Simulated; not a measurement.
# The vacancy V_Cl in Li2ZnCl4 (Fd-3m) at charge +1

One charge state (+1) of a vacancy in Li2ZnCl4 (Fd-3m), run in a cell of 56 host atoms with 1 Cl taken out.

Method: plane-wave PAW DFT, PBEsol; relaxation and single points of a defect supercell at fixed charge in a uniform background.

## 1. Set-up

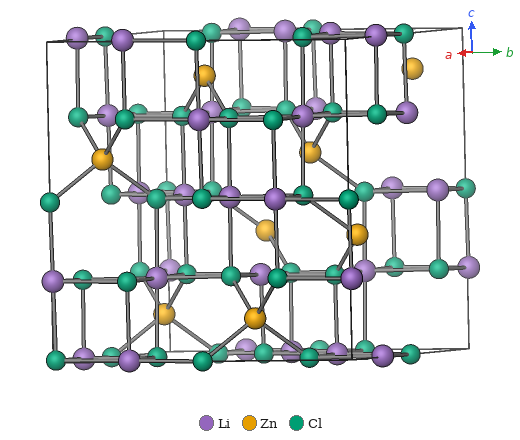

The starting structure, seen slightly off an axis (lithium purple, zinc orange, chlorine teal). Bonds to atoms that aren't drawn are left out. Some periodic images of atoms are drawn too.

The cell holds 55 atoms: 16 Li, 8 Zn and 31 Cl. Its edges and angles: a = 10.231 Å, b = 10.231 Å, c = 10.231 Å, α = 90.0°, β = 90.0°, γ = 90.0°. It derives from Li2ZnCl4 (space group Fd-3m). Nearest the centre at fractional (0.378, 0.622, 0.622): Zn22 at 2.27 Å, Li12 at 2.52 Å, Li6 at 2.52 Å, Li1 at 2.52 Å, Cl50 at 3.52 Å, Cl55 at 3.52 Å, Cl32 at 3.52 Å, Cl47 at 3.62 Å. The cell carries charge +1.

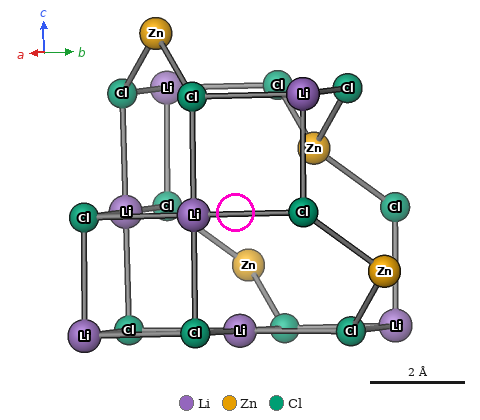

The atoms within 5 Å of the centre. A ring marks the centre wherever it is empty.

Known beforehand: the electronic dielectric constant, 3.24, and the static one, 8.06, computed on the host (DFPT, PBEsol).

The cell's shortest repeat is 10.2 Å.

## 2. Geometry, PBEsol

Each atom starts 0.05 Å or so off its site in a random direction: a symmetric start keeps its symmetry, and would miss off-centre moves and Jahn–Teller distortions. Forces are taken at the zone centre alone. The cell holds 1 electron fewer than the neutral one, with a uniform background that keeps it neutral on the whole.

Contents of qp1.relax/input.yaml:

```yaml
crystal:
  lattice:
    - [10.2311792, 0.0, 0.0]
    - [0.0, 10.2311792, 0.0]
    - [0.0, 0.0, 10.2311792]
  atoms:
    - { symbol: Li, position: [0.375, 0.375, 0.625] }
    - { symbol: Li, position: [0.375, 0.875, 0.125] }
    - { symbol: Li, position: [0.875, 0.375, 0.125] }
    - { symbol: Li, position: [0.875, 0.875, 0.625] }
    - { symbol: Li, position: [0.375, 0.125, 0.875] }
    - { symbol: Li, position: [0.375, 0.625, 0.375] }
    - { symbol: Li, position: [0.875, 0.125, 0.375] }
    - { symbol: Li, position: [0.875, 0.625, 0.875] }
    - { symbol: Li, position: [0.125, 0.125, 0.625] }
    - { symbol: Li, position: [0.125, 0.625, 0.125] }
    - { symbol: Li, position: [0.625, 0.125, 0.125] }
    - { symbol: Li, position: [0.625, 0.625, 0.625] }
    - { symbol: Li, position: [0.125, 0.375, 0.875] }
    - { symbol: Li, position: [0.125, 0.875, 0.375] }
    - { symbol: Li, position: [0.625, 0.375, 0.375] }
    - { symbol: Li, position: [0.625, 0.875, 0.875] }
    - { symbol: Zn, position: [0.0, 0.0, 0.0] }
    - { symbol: Zn, position: [0.0, 0.5, 0.5] }
    - { symbol: Zn, position: [0.5, 0.0, 0.5] }
    - { symbol: Zn, position: [0.5, 0.5, 0.0] }
    - { symbol: Zn, position: [0.25, 0.25, 0.25] }
    - { symbol: Zn, position: [0.25, 0.75, 0.75] }
    - { symbol: Zn, position: [0.75, 0.25, 0.75] }
    - { symbol: Zn, position: [0.75, 0.75, 0.25] }
    - { symbol: Cl, position: [0.37836869, 0.12163131, 0.12163131] }
    - { symbol: Cl, position: [0.37836869, 0.62163131, 0.62163131] }
    - { symbol: Cl, position: [0.87836869, 0.12163131, 0.62163131] }
    - { symbol: Cl, position: [0.87836869, 0.62163131, 0.12163131] }
    - { symbol: Cl, position: [0.37163131, 0.37163131, 0.87163131] }
    - { symbol: Cl, position: [0.37163131, 0.87163131, 0.37163131] }
    - { symbol: Cl, position: [0.87163131, 0.37163131, 0.37163131] }
    - { symbol: Cl, position: [0.87163131, 0.87163131, 0.87163131] }
    - { symbol: Cl, position: [0.37836869, 0.37836869, 0.37836869] }
    - { symbol: Cl, position: [0.37836869, 0.87836869, 0.87836869] }
    - { symbol: Cl, position: [0.87836869, 0.37836869, 0.87836869] }
    - { symbol: Cl, position: [0.87836869, 0.87836869, 0.37836869] }
    - { symbol: Cl, position: [0.37163131, 0.12836869, 0.62836869] }
    - { symbol: Cl, position: [0.37163131, 0.62836869, 0.12836869] }
    - { symbol: Cl, position: [0.87163131, 0.12836869, 0.12836869] }
    - { symbol: Cl, position: [0.87163131, 0.62836869, 0.62836869] }
    - { symbol: Cl, position: [0.12836869, 0.37163131, 0.62836869] }
    - { symbol: Cl, position: [0.12836869, 0.87163131, 0.12836869] }
    - { symbol: Cl, position: [0.62836869, 0.37163131, 0.12836869] }
    - { symbol: Cl, position: [0.62836869, 0.87163131, 0.62836869] }
    - { symbol: Cl, position: [0.12836869, 0.12836869, 0.87163131] }
    - { symbol: Cl, position: [0.12836869, 0.62836869, 0.37163131] }
    - { symbol: Cl, position: [0.62836869, 0.12836869, 0.37163131] }
    - { symbol: Cl, position: [0.62836869, 0.62836869, 0.87163131] }
    - { symbol: Cl, position: [0.12163131, 0.37836869, 0.12163131] }
    - { symbol: Cl, position: [0.12163131, 0.87836869, 0.62163131] }
    - { symbol: Cl, position: [0.62163131, 0.37836869, 0.62163131] }
    - { symbol: Cl, position: [0.62163131, 0.87836869, 0.12163131] }
    - { symbol: Cl, position: [0.12163131, 0.12163131, 0.37836869] }
    - { symbol: Cl, position: [0.12163131, 0.62163131, 0.87836869] }
    - { symbol: Cl, position: [0.62163131, 0.12163131, 0.87836869] }
    - { symbol: Cl, position: [0.62163131, 0.62163131, 0.37836869] }
  supercell: [1, 1, 1]
  defects: [{ vacancy: 25 }]
total_charge: 1
basis:
  ecutwfc: 420
  xc_grid: 2
hamiltonian:
  xc: pbesol
kpoints:
  mp_grid: { grid: [1, 1, 1] }
scf:
  occupations: { method: fixed }
  max_iter: 80
output:
  forces: true
  charged_corrections: { epsilon: 3.24, static_epsilon: 8.06 }
relax:
  f_tol: 0.02
  max_steps: 80
  random_displacement: { amplitude: 0.05, seed: 1553 }
checkpoint:
  write: "../qp1.relax.run"
  compress: false
  write_wavefunctions: true
  write_every: 100000
```

On the command line:

```sh
> dft run input.yaml --threads 4 --pin off --max-ram 6594MiB --backend cpu --events-out ev --progress --plain --runs-dir out
```

Numbers of over 12 decimals in the logs are rounded to 6 here.

The log of the run:

```text
[... repeated set-up lines and file paths are left out, and long positions are rounded to six places ...]
Engine: dft, aarch64-unknown-linux-gnu
Pseudopotentials: kind: paw
Pseudopotential: Li, paw, valence charge 3, recommended cutoff 420 eV (normal), Li.paw
Pseudopotential: Zn, paw, valence charge 12, recommended cutoff 420 eV (normal), Zn.paw
Pseudopotential: Cl, paw, valence charge 7, recommended cutoff 420 eV (normal), Cl.paw
Functional definition: PBEsol
  exchange = pbesol_x
  correlation = pbesol_c
Crystal: 55 atoms, lattice volume = 1070.969 Å³
Basis set: ecut = 420 eV, 20863 PW (Γ), exchange–correlation on 144×144×144 points (8 copies of the dense FFT grid, shifted against one another)
Bands: 235, of which v1, the nominal top of the filled ones, is band 180 counted from 1 (179 counted from 0)
Symmetry: 1 space group operations
k-points: 1
Non-local potential: Li, projectors of the file, l = 0: 3, l = 1: 2, l = 2: 1
Non-local potential: Zn, projectors of the file, l = 0: 2, l = 1: 2, l = 2: 3, l = 3: 1
Non-local potential: Cl, projectors of the file, l = 0: 2, l = 1: 2, l = 2: 2
PAW form: soft (Blöchl's): semilocal exchange-correlation on the pseudo side does not see the compensation charge
PAW frozen core: Zn, regenerated for the run's functional, and the local potential with it (the file was generated under x = pbe(κ = 0.804, μ = 0.219515), c = pbe(β = 0.066725))
PAW frozen core: Cl, regenerated for the run's functional, and the local potential with it (the file was generated under x = pbe(κ = 0.804, μ = 0.219515), c = pbe(β = 0.066725))
PAW one-centre angular grid: Li, 110 points (default); XC on 64 Gauss nodes
PAW one-centre angular grid: Zn, 590 points (default); XC on 64 Gauss nodes
PAW one-centre angular grid: Cl, 110 points (default); XC on 64 Gauss nodes
Initial density: superposition of atomic densities (neutral atoms scaled as one to the charged cell's electrons: chi_scale 0, normalization atom), corrected by the library's trained network
Initial wavefunctions: pseudopotential atomic-orbital guess
Functional: x = pbesol(κ = 0.804, μ = 0.123457), c = pbesol(β = 0.046)
SCF iter   1: F=—  HF=-62466.570073 eV  |F-HF|=—  |Δ(HF+E_count)|=         —  Δρ=5.76e-3  dr2=6.17e-1  ethr=1.77e-3  ⟨swp⟩=6.0  Hψ=754  notcnv=0  defer=52
preconditioner: auto → Resta (q_TF=auto, 2.275 Å⁻¹)  ε∞=3.5  [insulator: Δε(μ)=2.927 eV  Ē_g=12.911 eV  n_scr=202 (ndim 8)  ℏωp=20.5 eV  f_vac=0.025  ε∞_Penn≈3.5]
SCF iter   2: F=—  HF=-62466.407626 eV  |F-HF|=—  |Δ(HF+E_count)|=   1.62e-1  Δρ=1.79e-3  dr2=1.08e-1  ethr=1.71e-4  ⟨swp⟩=2.0  Hψ=378  notcnv=0  defer=53
SCF iter   3: F=—  HF=-62466.381882 eV  |F-HF|=—  |Δ(HF+E_count)|=   2.57e-2  Δρ=1.41e-3  dr2=4.35e-2  ethr=3.00e-5  ⟨swp⟩=3.0  Hψ=325  notcnv=0  defer=53
SCF iter   4: F=—  HF=-62466.375477 eV  |F-HF|=—  |Δ(HF+E_count)|=   6.40e-3  Δρ=6.84e-4  dr2=9.09e-3  ethr=1.21e-5  ⟨swp⟩=3.0  Hψ=379  notcnv=0  defer=53
SCF iter   5: F=—  HF=-62466.380426 eV  |F-HF|=—  |Δ(HF+E_count)|=   4.95e-3  Δρ=1.38e-4  dr2=5.40e-4  ethr=2.52e-6  ⟨swp⟩=3.0  Hψ=320  notcnv=0  defer=53
SCF iter   6: F=—  HF=-62466.381303 eV  |F-HF|=—  |Δ(HF+E_count)|=   8.77e-4  Δρ=9.04e-5  dr2=1.02e-4  ethr=1.50e-7  ⟨swp⟩=2.0  Hψ=318  notcnv=0  defer=53
SCF iter   7: F=—  HF=-62466.381601 eV  |F-HF|=—  |Δ(HF+E_count)|=   2.98e-4  Δρ=1.18e-4  dr2=9.29e-5  ethr=2.84e-8  ⟨swp⟩=2.0  Hψ=318  notcnv=0  defer=53
SCF iter   8: F=-62466.381587 eV  HF=-62466.381577 eV  |F-HF|=9.96e-6  |Δ(HF+E_count)|=   2.39e-5  Δρ=1.40e-5  dr2=3.47e-6  ethr=2.78e-9  ⟨swp⟩=3.0  Hψ=752  notcnv=0
SCF 1 converged in 8 iterations: F = -62466.381587 eV  dr2 = 3.47e-6
  greatest PAW one-centre occupation: 1.000 electrons in one spin orbital (limit 2), on the Li atom at site 7 (counted from 0), in its partial waves of l = 0
relax step   1: F+E_penalty+E_count = -62466.38158655 eV  Δ(F+E_penalty+E_count) = +0.000e0 eV  max|allowed force component| = 1.126e0 eV/Å  Δτ_max = 0.0000 Å  (8 SCF iters, dr2 threshold 1.00e-5 eV, accepted)
[... the SCF cycles and remarks between the steps are left out from here to the last step ...]
relax step   2: F+E_penalty+E_count = -62467.18048203 eV  Δ(F+E_penalty+E_count) = -7.989e-1 eV  max|allowed force component| = 7.614e-1 eV/Å  Δτ_max = 0.1947 Å  (7 SCF iters, dr2 threshold 7.92e-5 eV, accepted)
relax step   3: F+E_penalty+E_count = -62467.49879480 eV  Δ(F+E_penalty+E_count) = -3.183e-1 eV  max|allowed force component| = 4.505e-1 eV/Å  Δτ_max = 0.2000 Å  (7 SCF iters, dr2 threshold 3.62e-5 eV, accepted)
relax step   4: F+E_penalty+E_count = -62467.63313362 eV  Δ(F+E_penalty+E_count) = -1.343e-1 eV  max|allowed force component| = 1.964e-1 eV/Å  Δτ_max = 0.1948 Å  (6 SCF iters, dr2 threshold 7.11e-5 eV, accepted)
relax step   5: F+E_penalty+E_count = -62467.68686135 eV  Δ(F+E_penalty+E_count) = -5.373e-2 eV  max|allowed force component| = 7.784e-2 eV/Å  Δτ_max = 0.1943 Å  (7 SCF iters, dr2 threshold 7.33e-6 eV, accepted)
relax step   6: F+E_penalty+E_count = -62467.69816780 eV  Δ(F+E_penalty+E_count) = -1.131e-2 eV  max|allowed force component| = 3.420e-2 eV/Å  Δτ_max = 0.1173 Å  (7 SCF iters, dr2 threshold 9.52e-7 eV, accepted)
SCF iter   1: F=—  HF=-62467.702271 eV  |F-HF|=—  |Δ(HF+E_count)|=         —  Δρ=1.29e-3  dr2=8.85e-3  ethr=4.36e-5  ⟨swp⟩=5.0  Hψ=476  notcnv=0  defer=53
SCF iter   2: F=—  HF=-62467.698806 eV  |F-HF|=—  |Δ(HF+E_count)|=   3.46e-3  Δρ=5.63e-4  dr2=1.53e-3  ethr=2.46e-6  ⟨swp⟩=2.0  Hψ=377  notcnv=0  defer=53
SCF iter   3: F=—  HF=-62467.698227 eV  |F-HF|=—  |Δ(HF+E_count)|=   5.80e-4  Δρ=5.76e-5  dr2=3.56e-5  ethr=4.26e-7  ⟨swp⟩=2.0  Hψ=269  notcnv=0  defer=49
SCF iter   4: F=—  HF=-62467.699623 eV  |F-HF|=—  |Δ(HF+E_count)|=   1.40e-3  Δρ=6.67e-5  dr2=2.99e-5  ethr=9.88e-9  ⟨swp⟩=3.0  Hψ=373  notcnv=0  defer=46
SCF iter   5: F=—  HF=-62467.699606 eV  |F-HF|=—  |Δ(HF+E_count)|=   1.67e-5  Δρ=8.23e-6  dr2=1.49e-6  ethr=8.30e-9  ⟨swp⟩=2.0  Hψ=322  notcnv=0  defer=46
SCF iter   6: F=—  HF=-62467.699607 eV  |F-HF|=—  |Δ(HF+E_count)|=   5.48e-7  Δρ=2.80e-6  dr2=1.98e-7  ethr=4.13e-10  ⟨swp⟩=2.0  Hψ=322  notcnv=0  defer=46
SCF iter   7: F=-62467.699607 eV  HF=-62467.699607 eV  |F-HF|=1.29e-8  |Δ(HF+E_count)|=   1.52e-7  Δρ=9.38e-7  dr2=1.58e-8  ethr=2.78e-11  ⟨swp⟩=4.0  Hψ=713  notcnv=0
SCF 7 converged in 7 iterations: F = -62467.699607 eV  dr2 = 1.58e-8
relax step   7: F+E_penalty+E_count = -62467.69960715 eV  Δ(F+E_penalty+E_count) = -1.439e-3 eV  max|allowed force component| = 6.100e-3 eV/Å  Δτ_max = 0.0216 Å  (7 SCF iters, accepted)
NSCF: frozen V_eff on 1 k-points
the band table was solved once a step of the walk had ended and its energy, with any forces and stress, was formed, with the checks that follow a solve (1140 applications of the Hamiltonian). They found nothing against the state; [...]
SCF converged after 7 iterations
Free energy (F): -62467.699607 eV
Harris-Foulkes:  -62467.699607 eV  (|F-HF|=1.29e-8)
Internal energy: -62467.699607 eV  (E = F + TS)
E sigma→0 (E₀):  -62467.699607 eV
Fermi energy:    1.983356 eV
--- Per-component energies (eV) ---
  E_band       = -2152.793982
  E_kinetic    = 6385.218711
  E_local      = -27085.360398  (includes V_loc(G=0)·N_el)
  E_nonlocal   = 5317.514229
  E_hartree    = 10469.323723
  E_xc         = -4529.542793
  E_vxc        = -4389.802400  (∫ρ·V_xc dr)
  E_paw        = -34564.901373  (= ΣΔE_a)
  E_vpaw       = -3319.011112  (= ΣTr[D̂ρ^β])
  E_aug_tail   = 0.000092  (compensation charges beyond the density's cutoff)
  E_ewald      = -18468.762033
  E_core_change = 8.810235  (= ΣΔE_core)
  E_smearing   = -0.000000  (= −TS)
  E_closure    = 0.000000  (closes the sum)
  E_deformation_potential = 10.577321  (in the stress; not in F)
  Σ components = -62467.699607   (vs F -62467.699607, Δ=0.00e0)
--- Forces (eV/Å), atoms counted from 1 ---
  atom   1  Li    -0.00094036     0.00207168     0.00165355
  atom   2  Li    -0.00078969    -0.00028660    -0.00244647
  [... 3 atoms left out ...]
  atom   6  Li    -0.00121957     0.00218801     0.00216412
  [... 5 atoms left out ...]
  atom  12  Li    -0.00200962     0.00046690     0.00198503
  [... 9 atoms left out ...]
  atom  22  Zn    -0.00610050     0.00535201     0.00565319
  [... 5 atoms left out ...]
  atom  28  Cl     0.00080964     0.00003872     0.00027409
  [... 3 atoms left out ...]
  atom  32  Cl    -0.00029730     0.00005959    -0.00008423
  [... 10 atoms left out ...]
  atom  43  Cl     0.00097302     0.00050760    -0.00079682
  [... 3 atoms left out ...]
  atom  47  Cl     0.00153386    -0.00086971    -0.00006650
  [... 2 atoms left out ...]
  atom  50  Cl    -0.00242899    -0.00002215    -0.00019137
  [... 4 atoms left out ...]
  atom  55  Cl    -0.00219981    -0.00045277    -0.00045213
  max |Σ_I F_I| component: 1.51e-5 eV/Å
--- Charged-cell corrections in eV (Makov–Payne, q = +1.000 e, ε = 8.060) ---
  F (periodic)     = -62467.699607  (uncorrected; the corrections below are reported, never added to it)
  E_corr1          = +0.247723  (monopole, q²α_M/2εL)
  F Makov-Payne    = -62467.451884  (F + E_corr1; no measured alignment; for a localised charge, not one spread in a band: unchecked)
  no potential alignment in this run, which stands beside a crystal: run the host's input off dft write-host-input, and read the two finished runs by dft place-levels (neither reads a slab, a wire or a sheet, whose cell leaves a vacuum)
--- Band table (eV) ---
  k-point 0: bands = ["-40.8846", "-40.8844", "-40.8828", "-40.8554", [... 227 left out ...] "11.7133", "11.7201", "11.7635", "11.7641"]
--- Relaxed structure (7 steps of the walk, 7 accepted, 0 SCFs on fresh bases) ---
  F+E_penalty+E_count = -62467.69960715 eV   max|allowed force component| = 6.100e-3 eV/Å
  atoms:
    - { symbol: Li, position: [0.381730, 0.343491, 0.617824] }
    - { symbol: Li, position: [0.378123, 0.879111, 0.130453] }
    [... 3 atoms left out ...]
    - { symbol: Li, position: [0.381702, 0.617729, 0.343469] }
    [... 5 atoms left out ...]
    - { symbol: Li, position: [0.656063, 0.617866, 0.617753] }
    [... 9 atoms left out ...]
    - { symbol: Zn, position: [0.195404, 0.804048, 0.804070] }
    [... 5 atoms left out ...]
    - { symbol: Cl, position: [0.371244, 0.373874, 0.862634] }
    [... 3 atoms left out ...]
    - { symbol: Cl, position: [0.378536, 0.380525, 0.380578] }
    [... 10 atoms left out ...]
    - { symbol: Cl, position: [0.625606, 0.862638, 0.628221] }
    [... 3 atoms left out ...]
    - { symbol: Cl, position: [0.625587, 0.628214, 0.862631] }
    [... 2 atoms left out ...]
    - { symbol: Cl, position: [0.619042, 0.380570, 0.620947] }
    [... 4 atoms left out ...]
    - { symbol: Cl, position: [0.619006, 0.620935, 0.380565] }
```

Wall time 35 s (4 threads of Arm Neoverse V2, shared host); peak memory 1.1 GiB; 2.2 min of CPU time.

Step by step:

```tsv
step	energy less that of the first step (eV)	largest force component (eV/Å)
1	0.0000	1.1259
2	-0.7989	0.7614
3	-1.1172	0.4505
4	-1.2515	0.1964
5	-1.3053	0.0778
6	-1.3166	0.0342
7	-1.3180	0.0061
```

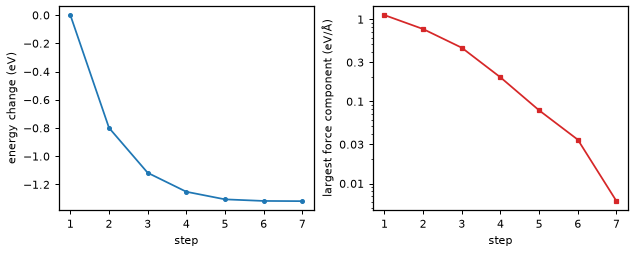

Energy and largest force along the relaxation.

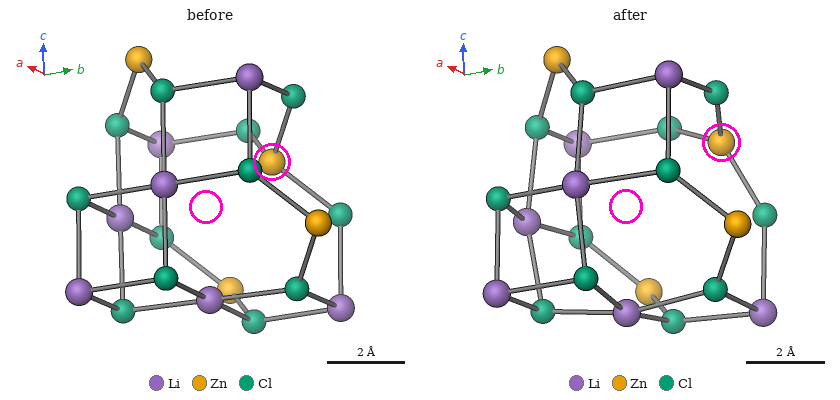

Before and after: the atoms that start within 5 Å of the centre. Zn22, which moves most, is ringed if it is among them. A ring with no atom in it marks the empty centre.

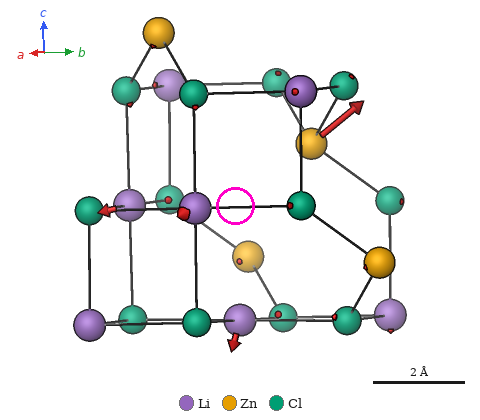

Displacements in the relaxation from the typed sites near the centre, exaggerated, the mean shift taken out; the longest in the cell stands for 0.96 Å. A ring marks the centre wherever it is empty.

The atoms that moved most (Å, from the sites as typed, ahead of the random displacement, the mean shift of all atoms taken out):

```tsv
atom	dx	dy	dz	length
Zn22	-0.555	0.555	0.555	0.961
Li12	0.321	-0.071	-0.073	0.337
Li6	0.072	-0.073	-0.321	0.337
Li1	0.072	-0.321	-0.072	0.337
Cl39	0.130	0.012	0.012	0.131
Cl37	-0.012	0.012	-0.130	0.131
Cl36	-0.012	-0.129	0.012	0.130
Zn17	-0.056	0.054	0.055	0.095
```

The largest force component ends at 0.0061 eV/Å, within the tolerance of 0.02 eV/Å. The energy fell by 1.32 eV, counted from the randomly displaced start.

Neighbours of the ideal centre at the end:

```tsv
atom	distance (Å)
Li12	2.842
Li1	2.846
Li6	2.846
Zn22	3.236
Cl55	3.485
Cl50	3.485
Cl32	3.488
Cl47	3.533
Cl43	3.533
Cl29	3.537
Cl28	3.537
Cl40	3.541
Cl45	3.541
```

(Part 1 of 2 ends here.)

[Logs are printed without paths, hosts, clocks, repeated set-up lines and the standing remarks that a program may print on its own settings, such as how far it seeks lower states.]

[Hosts, paths, dates, database ids (printed as entryN), source tags and the programs' standing remarks are cut or masked in the printed files.]

[A defect's name tells the site on which it was built; relaxed atoms can leave that site.]

[For some hosts the program warned that the k-mesh of the response run may be too coarse for force constants and the static dielectric constant; such warnings are not shown here.]
